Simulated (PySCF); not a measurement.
**BN (boron nitride) at USVWN5/cc-pVTZ**

Aim: the energy change on altering one bond length of BN (boron nitride) at USVWN5/cc-pVTZ, from 2 runs. The job is set up through a Python script.

Program for the calculation: PySCF 2.14.0.

3 further runs of the same task are left out: 3 set aside as unsound or not needed. Runs told in other sessions of the task aren't counted.

**1. The system as given**

The species is BN (2 atoms), meant as a triplet with charge 0. SMILES: `B#N`. The coordinates come from a GFN2-xTB relaxation.

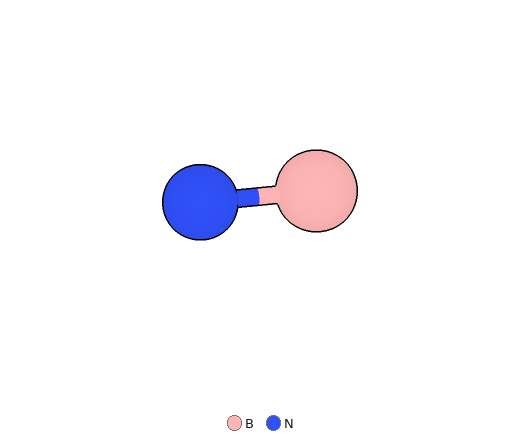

The structure, seen from a chosen angle (boron pink, nitrogen blue).

**2. The energy at USVWN5/cc-pVTZ**

job.py

```python
from pyscf import gto, dft

molecule = gto.M(
    atom='''
B      0.000000     0.000000     0.000000
N      0.000000     0.000000     2.396985
''',
    charge=0,
    basis='cc-pvtz',
    verbose=4,
    max_memory=1860,
    unit='bohr',
    spin=2,
)

mf = dft.UKS(molecule, xc='svwn')
mf.grids.level = 5
mf.conv_tol = 1e-10
mf.kernel()
if not mf.converged:
    mf = mf.newton().run(mf.mo_coeff, mf.mo_occ)

e_tot = mf.e_tot
print('E = %.10f Eh' % e_tot)
```

Started as:

```sh
OMP_NUM_THREADS=1 python job.py
```

Output:

```text
PySCF version 2.14.0

[INPUT] num. atoms = 2
[INPUT] num. electrons = 12
[INPUT] charge = 0
[INPUT] spin (= nelec alpha-beta = 2S) = 2
[INPUT] symmetry False subgroup None
[INPUT] Mole.unit = bohr
[INPUT] Symbol           X                Y                Z      unit          X                Y                Z       unit  Magmom
[INPUT]  1 B      0.000000000000   0.000000000000   0.000000000000 AA    0.000000000000   0.000000000000   0.000000000000 Bohr   0.0
[INPUT]  2 N      0.000000000000   0.000000000000   1.268429836917 AA    0.000000000000   0.000000000000   2.396985000000 Bohr   0.0

nuclear repulsion = 14.6016766896747
number of shells = 18
number of NR pGTOs = 84
number of NR cGTOs = 60
basis = cc-pvtz
ecp = {}

******** <class 'pyscf.dft.uks.UKS'> ********
method = UKS
initial guess = minao
damping factor = 0
level_shift factor = 0
DIIS = <class 'pyscf.scf.diis.CDIIS'>
diis_start_cycle = 1
diis_space = 8
diis_damp = 0
SCF conv_tol = 1e-10
SCF conv_tol_grad = None
SCF max_cycles = 50
direct_scf = True
direct_scf_tol = 1e-13
number electrons alpha = 7  beta = 5
XC library pyscf.dft.libxc version 7.0.0
    S. Lehtola, C. Steigemann, M. J.T. Oliveira, and M. A.L. Marques.,  SoftwareX 7, 1–5 (2018)
XC functionals = svwn
    P. A. M. Dirac.,  Math. Proc. Cambridge Philos. Soc. 26, 376 (1930)
    F. Bloch.,  Z. Phys. 57, 545 (1929)
    S. H. Vosko, L. Wilk, and M. Nusair.,  Can. J. Phys. 58, 1200 (1980)
radial grids:
    Treutler-Ahlrichs [JCP 102, 346 (1995); DOI:10.1063/1.469408] (M4) radial grids

becke partition: Becke, JCP 88, 2547 (1988); DOI:10.1063/1.454033
pruning grids: <function nwchem_prune>
grids dens level: 5
symmetrized grids: False
atomic radii adjust function: <function treutler_atomic_radii_adjust>
small_rho_cutoff = 0
Set gradient conv threshold to 1e-05
tot grids = 85272
init E= -78.8225643310886
[... the frontier-level lines of each cycle are left out ...]



cycle= 1 E= -78.6681362100509  delta_E= 0.154  |g|= 0.23  |ddm|= 0.948


cycle= 2 E= -78.140227281149  delta_E= 0.528  |g|= 0.965  |ddm|= 0.709
cycle= 3 E= -78.698625809487  delta_E= -0.558  |g|= 0.034  |ddm|= 0.582
cycle= 4 E= -78.6991308195683  delta_E= -0.000505  |g|= 0.0123  |ddm|= 0.0347
cycle= 5 E= -78.6992136151624  delta_E= -8.28e-05  |g|= 0.00165  |ddm|= 0.011
cycle= 6 E= -78.6992153227294  delta_E= -1.71e-06  |g|= 0.000424  |ddm|= 0.00211
cycle= 7 E= -78.6992154130887  delta_E= -9.04e-08  |g|= 0.000214  |ddm|= 0.00038
cycle= 8 E= -78.6992154488738  delta_E= -3.58e-08  |g|= 2.61e-05  |ddm|= 0.000201
cycle= 9 E= -78.6992154500366  delta_E= -1.16e-09  |g|= 6.99e-06  |ddm|= 6.05e-05
cycle= 10 E= -78.6992154500692  delta_E= -3.26e-11  |g|= 1.18e-06  |ddm|= 6.78e-06
Extra cycle  E= -78.6992154500654  delta_E= 3.81e-12  |g|= 3.06e-06  |ddm|= 2.63e-06
converged SCF energy = -78.6992154500654  <S^2> = 2.0025833  2S+1 = 3.0017217
E = -78.6992154501 Eh
```

It took 4.2 s on 1 thread of Arm Neoverse V1, shared host; peak memory 0.19 GiB.

**3. The distorted shape**

mol.xyz

```xyz
2

B      0.000000     0.000000    -1.522070
N      0.000000     0.000000     1.268430
```

calc.py

```python
from pyscf import gto, dft

molecule = gto.Mole()
molecule.atom = 'mol.xyz'
molecule.verbose = 4
molecule.charge = 0
molecule.max_memory = 1860
molecule.basis = 'cc-pvtz'
molecule.spin = 2
molecule.build()

ks = dft.UKS(molecule)
ks.xc = 'svwn'
ks.conv_tol = 1e-10
ks.grids.level = 5
ks.kernel()
if not ks.converged:
    ks = ks.newton().run(ks.mo_coeff, ks.mo_occ)

etot = ks.e_tot
print('E = %.10f Eh' % etot)
```

Started as:

```sh
OMP_NUM_THREADS=1 python calc.py
```

Output:

```text
PySCF version 2.14.0

[INPUT] num. atoms = 2
[INPUT] num. electrons = 12
[INPUT] charge = 0
[INPUT] spin (= nelec alpha-beta = 2S) = 2
[INPUT] symmetry False subgroup None
[INPUT] Mole.unit = angstrom
[INPUT] Symbol           X                Y                Z      unit          X                Y                Z       unit  Magmom
[INPUT]  1 B      0.000000000000   0.000000000000  -1.522070000000 AA    0.000000000000   0.000000000000  -2.876295442417 Bohr   0.0
[INPUT]  2 N      0.000000000000   0.000000000000   1.268430000000 AA    0.000000000000   0.000000000000   2.396985308182 Bohr   0.0

nuclear repulsion = 6.63723432438631
number of shells = 18
number of NR pGTOs = 84
number of NR cGTOs = 60
basis = cc-pvtz
ecp = {}

******** <class 'pyscf.dft.uks.UKS'> ********
method = UKS
initial guess = minao
damping factor = 0
level_shift factor = 0
DIIS = <class 'pyscf.scf.diis.CDIIS'>
diis_start_cycle = 1
diis_space = 8
diis_damp = 0
SCF conv_tol = 1e-10
SCF conv_tol_grad = None
SCF max_cycles = 50
direct_scf = True
direct_scf_tol = 1e-13
number electrons alpha = 7  beta = 5
XC library pyscf.dft.libxc version 7.0.0
    S. Lehtola, C. Steigemann, M. J.T. Oliveira, and M. A.L. Marques.,  SoftwareX 7, 1–5 (2018)
XC functionals = svwn
    P. A. M. Dirac.,  Math. Proc. Cambridge Philos. Soc. 26, 376 (1930)
    F. Bloch.,  Z. Phys. 57, 545 (1929)
    S. H. Vosko, L. Wilk, and M. Nusair.,  Can. J. Phys. 58, 1200 (1980)
radial grids:
    Treutler-Ahlrichs [JCP 102, 346 (1995); DOI:10.1063/1.469408] (M4) radial grids

becke partition: Becke, JCP 88, 2547 (1988); DOI:10.1063/1.454033
pruning grids: <function nwchem_prune>
grids dens level: 5
symmetrized grids: False
atomic radii adjust function: <function treutler_atomic_radii_adjust>
small_rho_cutoff = 0
Set gradient conv threshold to 1e-05
tot grids = 85272
init E= -78.3417337621362
[... the frontier-level lines of each cycle are left out ...]


cycle= 1 E= -78.409242394628  delta_E= -0.0675  |g|= 0.248  |ddm|= 0.729



cycle= 2 E= -74.2928736700146  delta_E= 4.12  |g|= 1.55  |ddm|= 1.44



cycle= 3 E= -75.8482183921326  delta_E= -1.56  |g|= 1.53  |ddm|= 0.873
cycle= 4 E= -77.60619805722  delta_E= -1.76  |g|= 1.14  |ddm|= 0.838



cycle= 5 E= -77.6651930481665  delta_E= -0.059  |g|= 1.11  |ddm|= 0.0969



cycle= 6 E= -77.6451533553116  delta_E= 0.02  |g|= 1.12  |ddm|= 0.0153
cycle= 7 E= -77.8007104407701  delta_E= -0.156  |g|= 1.01  |ddm|= 0.0897
cycle= 8 E= -78.376544103828  delta_E= -0.576  |g|= 0.401  |ddm|= 0.373
cycle= 9 E= -78.489682454867  delta_E= -0.113  |g|= 0.155  |ddm|= 0.187
cycle= 10 E= -78.5042429421944  delta_E= -0.0146  |g|= 0.102  |ddm|= 0.246
cycle= 11 E= -78.5139275802834  delta_E= -0.00968  |g|= 0.0346  |ddm|= 0.126
cycle= 12 E= -78.5146067191702  delta_E= -0.000679  |g|= 0.0207  |ddm|= 0.028
cycle= 13 E= -78.5150723017987  delta_E= -0.000466  |g|= 0.00228  |ddm|= 0.0268
cycle= 14 E= -78.5150759909592  delta_E= -3.69e-06  |g|= 0.00077  |ddm|= 0.00327
cycle= 15 E= -78.5150766483432  delta_E= -6.57e-07  |g|= 7.15e-05  |ddm|= 0.00117
cycle= 16 E= -78.5150766541782  delta_E= -5.83e-09  |g|= 9.25e-06  |ddm|= 0.000114
cycle= 17 E= -78.5150766543262  delta_E= -1.48e-10  |g|= 4.12e-06  |ddm|= 2.14e-05
cycle= 18 E= -78.5150766543425  delta_E= -1.63e-11  |g|= 1.04e-06  |ddm|= 5.35e-06
Extra cycle  E= -78.5150766543279  delta_E= 1.47e-11  |g|= 4.22e-06  |ddm|= 4.8e-06
converged SCF energy = -78.5150766543279  <S^2> = 2.429831  2S+1 = 3.2740379
E = -78.5150766543 Eh
```

Run time: 6.3 s. Hardware: 1 thread of Arm Neoverse V1, shared host; peak memory 0.19 GiB.

**4. What came out**

Level: USVWN5/cc-pVTZ.

| quantity | value |
| --- | --- |
| first shape: total energy | -78.69922 Eh |
| first shape: dipole moment | 1.74 D |
| first shape: HOMO energy (highest over α and β) | -7.66 eV |
| first shape: LUMO energy (lowest over α and β) | -7.50 eV |
| first shape: ⟨S²⟩ | 2.003 |
| distorted shape: total energy | -78.51508 Eh |
| distorted shape: dipole moment | 2.11 D |
| distorted shape: HOMO energy (highest over α and β) | -5.09 eV |
| distorted shape: LUMO energy (lowest over α and β) | -4.61 eV |
| distorted shape: ⟨S²⟩ | 2.430 |
| energy change with the B1–N2 bond stretched from 1.268 to 2.790 Å | 5.011 eV |

In words: With the B1–N2 bond stretched from 1.268 to 2.790 Å the energy rises by 5.01 eV (483 kJ/mol). The first shape isn't relaxed at this level, so the change isn't measured from a minimum. ⟨S²⟩ (distorted shape) is 2.43 where a pure triplet has 2.00: the reference is spin-contaminated.
